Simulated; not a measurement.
# Angle-resolved view of monolayer TeO3, part 4 of 5

How far below the vacuum do the levels of monolayer TeO3 lie, and where along the normal do they sit?

DFT, r2SCAN, plane-wave PAW, default files, scalar-relativistic (the session's first sound run).

So far, upper vacuum level less the lowest empty level (Kohn–Sham affinity) (eV): step 3 (relaxation, r2SCAN) 6.26; step 5 (with spin–orbit coupling, r2SCAN spin-orbit) 6.25.

## (6) A slab without images along the normal

This step: DFT, r2SCAN, plane-wave PAW, default files, scalar-relativistic.

Cutting the Coulomb interaction along the normal removes the images by another route.

input.yaml reads:

```yaml
crystal:
  lattice:
    - [5.1670546433, 2.0e-10, 0.0]
    - [-2.581413762, 4.4760201827, 0.0]
    - [0.0, 0.0, 17.167059767]
  atoms:
    - { symbol: O, position: [0.8032914415, 0.8032914415, 0.5631416234] }
    - { symbol: O, position: [0.1831595937, 0.562388517, 0.563059835] }
    - { symbol: O, position: [0.562388517, 0.1831595937, 0.563059835] }
    - { symbol: Te, position: [0.5164171673, 0.8498258007, 0.5] }
    - { symbol: Te, position: [0.8498258007, 0.5164171673, 0.5] }
    - { symbol: O, position: [0.1830833743, 0.803854451, 0.436940165] }
    - { symbol: O, position: [0.803854451, 0.1830833743, 0.436940165] }
    - { symbol: O, position: [0.5629515265, 0.5629515265, 0.4368583766] }
  periodic: [true, true, false]
kpoints:
  mp_grid: { grid: [6, 6, 1] }
scf:
  occupations: { method: fermi_dirac, width: 0.02 }
  n_extra_bands: 9
hamiltonian:
  xc: r2scan
  pseudopotentials: { kind: paw }
output:
  forces: true
  write_potential: true
  volumetric_format: []
  dos:
    projected: true
    de: 0.05
    e_range: [-30, 12]
    method: { smearing: { sigma: 0.12, scheme: gaussian } }
```

Run with:

```
> dft run input.yaml --threads 4 --pin off --max-ram 8192MiB --backend cpu --events-out ev --progress --plain --runs-dir out
```

Numbers of over 12 decimals in the logs are rounded to 6 here.

What it wrote:

```text
Warning: crystal.periodic: the lattice vector that does not repeat stood 0.000° off the slab's normal, 17.167 Å along it as the deck builds it. The run solves the slab on a vector along the normal, 28.136 Å long, with every atom where it was (on the deck's vector they left 15.00 Å outside them, and the widest stretch free of ions among them is 1.08 Å). A fractional position that the run reports is one of the run's ce [...]
crystal.periodic: the lattice vector that does not repeat stood 0.000° off the slab's normal, 17.167 Å along it as the deck builds it. The run solves the slab on a vector along the normal, 28.136 Å long, with every atom where it was (on the deck's vector they left 15.00 Å outside them, and the widest stretch free of ions among them is 1.08 Å). A fractional position that the run reports is one of the run's cell, which [...]
[...]
Crystal: 8 atoms, lattice volume = 650.721 Å³
Basis set: ecut = 500 eV, 16583 PW (Γ), exchange–correlation on 160×160×864 points (64 copies of the dense FFT grid, shifted against one another)
Bands: 43, of which v1, the nominal top of the filled ones, is band 34 counted from 1 (33 counted from 0)
Symmetry: 4 space group operations
[...]
k-points: 13 of 36
[...]
SCF iter   1: F=—  HF=-17392.410672 eV  |F-HF|=—  |Δ(HF+E_count)|=         —  Δρ=4.43e-3  dr2=1.83e-1  dr2_τ=4.82e-1  ethr=1.77e-3  ⟨swp⟩=11.2  Hψ=3578  notcnv=0  defer=4
[...]
SCF iter   8: F=-17392.518845 eV  HF=-17392.518845 eV  |F-HF|=1.52e-8  |Δ(HF+E_count)|=   4.84e-8  Δρ=1.57e-6  dr2=1.21e-8  dr2_τ=5.85e-10  ethr=1.47e-10  ⟨swp⟩=31.4  Hψ=6134  notcnv=0
SCF 1 converged in 8 iterations: F = -17392.518845 eV  dr2 = 1.21e-8
[...]
SCF converged after 8 iterations
Free energy (F): -17392.518845 eV
[...]
Internal energy: -17392.518845 eV  (E = F + TS)
E sigma→0 (E₀):  -17392.518845 eV
Fermi energy:    -7.931355 eV
[...]
--- Forces (eV/Å), atoms counted from 1 ---
  atom   1  O      0.00294253     0.00509383     0.00553130
  atom   2  O     -0.00326754     0.00358224     0.00311435
  atom   3  O      0.00473559    -0.00104089     0.00311435
  atom   4  Te     0.00084577    -0.00048857     0.00000000
  atom   5  Te    -0.00084577     0.00048857    -0.00000000
  atom   6  O      0.00326754    -0.00358224    -0.00311435
  atom   7  O     -0.00473559     0.00104089    -0.00311435
  atom   8  O     -0.00294253    -0.00509383    -0.00553130
  max |Σ_I F_I| component: 0.00e0 eV/Å
--- Band table (eV; the first three rows and the last of 13) ---
  k-point 0: bands = [... 30 lower, -9.9397, -9.9384, -9.9240, -9.9204, -6.2597, -3.7686, -2.4112, 0.0423 (-0.0114°), ... 5 higher]
  k-point 1: bands = [... 30 lower, -10.0574, -10.0173, -9.8216, -9.7985, -5.8971, -3.8101, -2.1736, -0.0877 (-0.0888°), ... 5 higher]
  k-point 2: bands = [... 30 lower, -10.1448, -9.9536, -9.8066, -9.7314, -5.2176, -3.9877, -1.7206, -0.4851 (-0.4851°), ... 5 higher]
  k-point 12: bands = [... 30 lower, -10.1614, -9.8598, -9.8504, -9.7233, -4.7991, -4.2079, -1.3632, -0.9728, ... 5 higher]
  ° read free of the cell's end (the report's vacuum.weakly_bound_levels)
```

It took 24 s on 4 threads of Arm Neoverse V1, shared host; peak memory 2.5 GiB; 93 s of CPU time.

This step gave:

```
free energy                                                         : -17392.5188 eV
Fermi energy                                                        : -7.931 eV
gap on the k-mesh                                                   : 3.370 eV
ionisation potential, upper face                                    : 9.630 eV
upper vacuum level less the lowest empty level (Kohn–Sham affinity) : 6.260 eV
ionisation potential, lower face                                    : 9.630 eV
```

Simulated valence spectra by photon energy, shown to 13 eV, since a deeper line would dwarf them at some energies; the 100 % can be that line's tail at the edge; this run's widths, added to any smearing of the DOS itself: Gaussian 0.3 eV, Lorentzian 0.2 eV plus 0.03 an eV of depth. Intensity against binding energy, zero at the valence-band maximum; values in % of the maximum within 13 eV:

```
binding energy (eV)  21.2 eV  100 eV  1253.6 eV  1486.7 eV  5414.7 eV
                  0     55.2    55.2       43.9       37.7       11.8
                  2     23.4    23.4       25.0       22.7       12.8
                  4     23.0    23.3       62.2       61.9       60.5
                  6     13.1    12.0       39.0       40.3       49.8
                  8     4.06    6.02       39.1       40.7       59.7
                 10     3.02    4.28       31.1       33.1       56.6
                 12        -   0.881       6.68       7.02       10.9
```

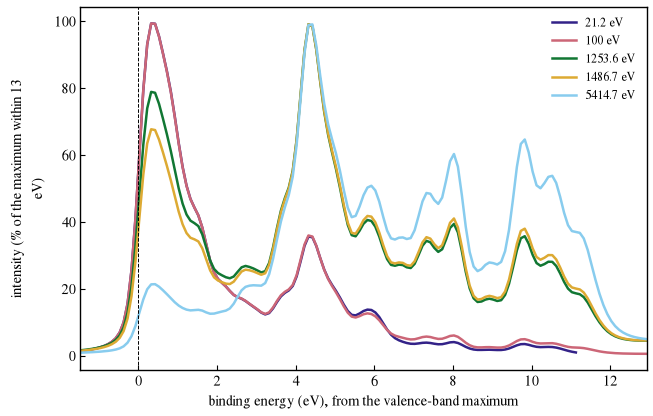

Intensity, plotted against binding energy.

From the valence-band maximum. Table of planar mean, electrostatic potential by z:

| z (Å) | planar mean, electrostatic potential (eV) |
| --- | --- |
| 0 | 9.63 |
| 2 | 9.63 |
| 4 | 9.63 |
| 6 | 9.55 |
| 8 | -4.20 |
| 10 | 1.38 |
| 12 | 9.63 |
| 14 | 9.63 |
| 16 | 9.63 |
| 18 | 9.63 |
| 20 | 9.63 |
| 22 | 9.63 |
| 24 | 9.63 |
| 26 | 9.63 |
| 28 | 9.63 |

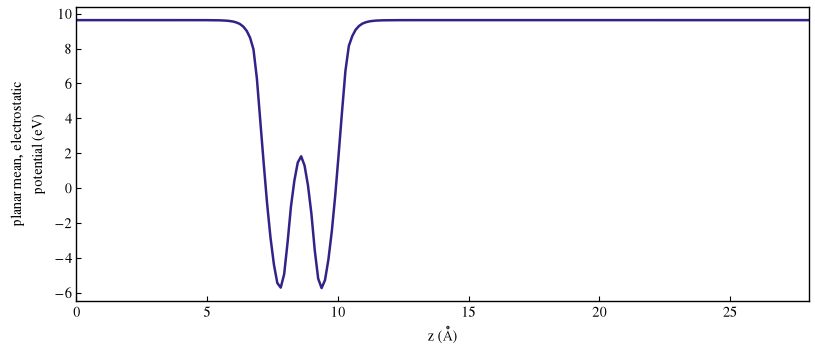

Planar mean, electrostatic potential against z.

Spectra as before, but with a recipe of its own (widths, and in some runs the light), which changes peak heights and what is resolved: Gaussian 0.3 eV, Lorentzian 0.2 eV plus 0.03 times the binding energy, unpolarised light, analyser at 54.7°, emission 60° from the normal, Fermi edge at 300 K; some photon energies differ too.

The two runs compared:

```
                                                                quantity  this run  base run  difference
upper vacuum level less the lowest empty level (Kohn–Sham affinity) (eV)    6.2597    6.2596      1.0e-4
                                                  gap on the k-mesh (eV)    3.3701    3.3701     -4.0e-5
```

The ionisation potential, upper vacuum level less the lowest empty level (Kohn–Sham affinity) and gap on the k-mesh move by 0.00 eV at most against the base run, so this change doesn't matter for them.

## (7) Constant-energy maps

Analysers record intensity over the zone at fixed energy, so the same weights are taken on a square grid of wave vectors.

Edit input.yaml of step 6 so:

```diff
@@ -14,3 +14,2 @@
     - { symbol: O, position: [0.5629515265, 0.5629515265, 0.4368583766] }
-  periodic: [true, true, false]
 kpoints:
@@ -27,6 +26,18 @@
   volumetric_format: []
-  dos:
-    projected: true
-    de: 0.05
-    e_range: [-30, 12]
-    method: { smearing: { sigma: 0.12, scheme: gaussian } }
+  eigenstates:
+    kpoints:
+      - [0.2845448, -0.2623363, 0.0]
+      - [0.3739767, -0.3070157, 0.0]
+      - [0.4634086, -0.351695, 0.0]
+      - [-0.4471595, -0.3963744, 0.0]
+      - [-0.3577276, -0.4410538, 0.0]
+      - [-0.2682957, -0.4857331, 0.0]
+      # [... 137 more points ...]
+      - [-0.0894319, 0.0446794, 0.0]
+      - [0.0, 0.0, 0.0]
+    e_range: [-3.0, 1.5]
+    unfold:
+      supercell_matrix: [[1, 0, 0], [0, 1, 0], [0, 0, 1]]
+      layers:
+        axis: 3
+        edges: [0.203854, 0.407733, 0.465049, 0.534951, 0.592266, 0.796145]
```

What it wrote:

```text
[...]
Crystal: 8 atoms, lattice volume = 397.037 Å³
Basis set: ecut = 500 eV, 10119 PW (Γ), exchange–correlation on 160×160×512 points (64 copies of the dense FFT grid, shifted against one another)
Bands: 43, of which v1, the nominal top of the filled ones, is band 34 counted from 1 (33 counted from 0)
Symmetry: 4 space group operations
[...]
k-points: 13 of 36
[...]
SCF iter   1: F=—  HF=-17392.408409 eV  |F-HF|=—  |Δ(HF+E_count)|=         —  Δρ=5.72e-3  dr2=1.85e-1  dr2_τ=4.83e-1  ethr=1.77e-3  ⟨swp⟩=7.2  Hψ=2731  notcnv=0
[...]
SCF iter   8: F=-17392.518887 eV  HF=-17392.518887 eV  |F-HF|=6.88e-9  |Δ(HF+E_count)|=   2.05e-8  Δρ=1.32e-6  dr2=3.68e-9  dr2_τ=2.58e-10  ethr=1.47e-10  ⟨swp⟩=12.7  Hψ=3804  notcnv=0
SCF 1 converged in 8 iterations: F = -17392.518887 eV  dr2 = 3.68e-9
[...]
SCF converged after 8 iterations
Free energy (F): -17392.518887 eV
[...]
Internal energy: -17392.518887 eV  (E = F + TS)
E sigma→0 (E₀):  -17392.518887 eV
Fermi energy:    -3.968566 eV
[...]
--- Forces (eV/Å), atoms counted from 1 ---
  atom   1  O      0.00291127     0.00503972     0.00543767
  atom   2  O     -0.00325457     0.00359342     0.00311832
  atom   3  O      0.00473879    -0.00102407     0.00311832
  atom   4  Te     0.00079820    -0.00046109     0.00000000
  atom   5  Te    -0.00079820     0.00046109     0.00000000
  atom   6  O      0.00325457    -0.00359342    -0.00311832
  atom   7  O     -0.00473879     0.00102407    -0.00311832
  atom   8  O     -0.00291127    -0.00503972    -0.00543767
  max |Σ_I F_I| component: 8.67e-19 eV/Å
--- Band table (eV; the first three rows and the last of 13) ---
  k-point 0: bands = [... 30 lower, -5.9769, -5.9757, -5.9612, -5.9576, -2.2969, 0.1942, 1.5517, 3.9227, ... 5 higher]
  k-point 1: bands = [... 30 lower, -6.0947, -6.0546, -5.8588, -5.8357, -1.9343, 0.1527, 1.7892, 3.8615, ... 5 higher]
  k-point 2: bands = [... 30 lower, -6.1820, -5.9908, -5.8438, -5.7686, -1.2548, -0.0249, 2.2422, 3.4778, ... 5 higher]
  k-point 12: bands = [... 30 lower, -6.1986, -5.8970, -5.8877, -5.7605, -0.8363, -0.2451, 2.5997, 2.9900, ... 5 higher]
```

The job ended after 69 s (4 threads; peak memory 2.4 GiB).

This step gave:

```
free energy  : -17392.5189 eV
Fermi energy : -3.969 eV
```

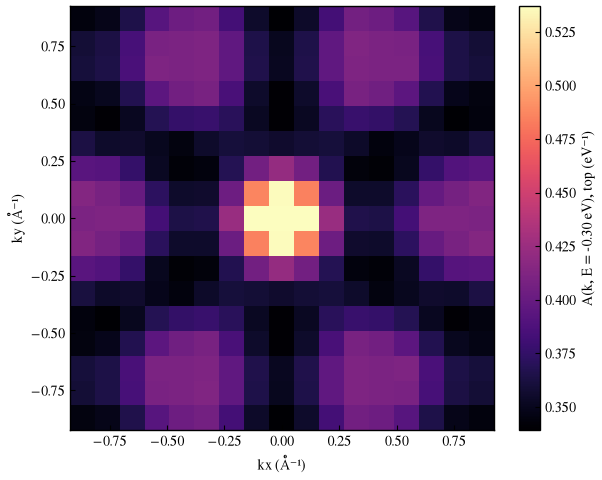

A(k, E = -0.30 eV), top over kx and ky. Zero: valence-band maximum; centre [0, 0, 0]; axes [1, 0, 0], [0, 1, 0].

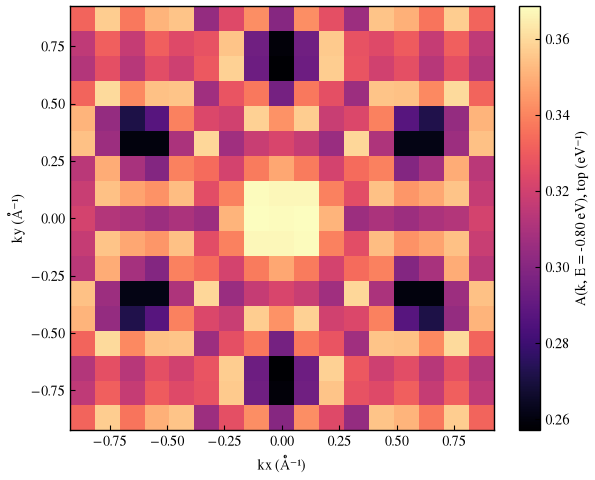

A(k, E = -0.80 eV), top over kx and ky. Zero: valence-band maximum; centre [0, 0, 0]; axes [1, 0, 0], [0, 1, 0].

In the map at -0.30 eV the intensity peaks 0.00 Å⁻¹ from the map's centre (the map runs past the first zone), and 100 % of the points pass 30 % of that peak; the grid step of 0.11 Å⁻¹ is coarse against sharp contours.

(Continued in part 5 of 5.)

[Logs are printed without paths, hosts, clocks, repeated set-up lines and the standing remarks that a program may print on its own settings, such as how far it seeks lower states.]

[Hosts, paths, dates, database ids (printed as entryN), source tags and the programs' standing remarks are cut or masked in the printed files.]

[Maps of the electrostatic potential energy from the program leave out the sawtooth potential of an applied field or a dipole correction, so their vacuum need not be flat; work functions include it.]
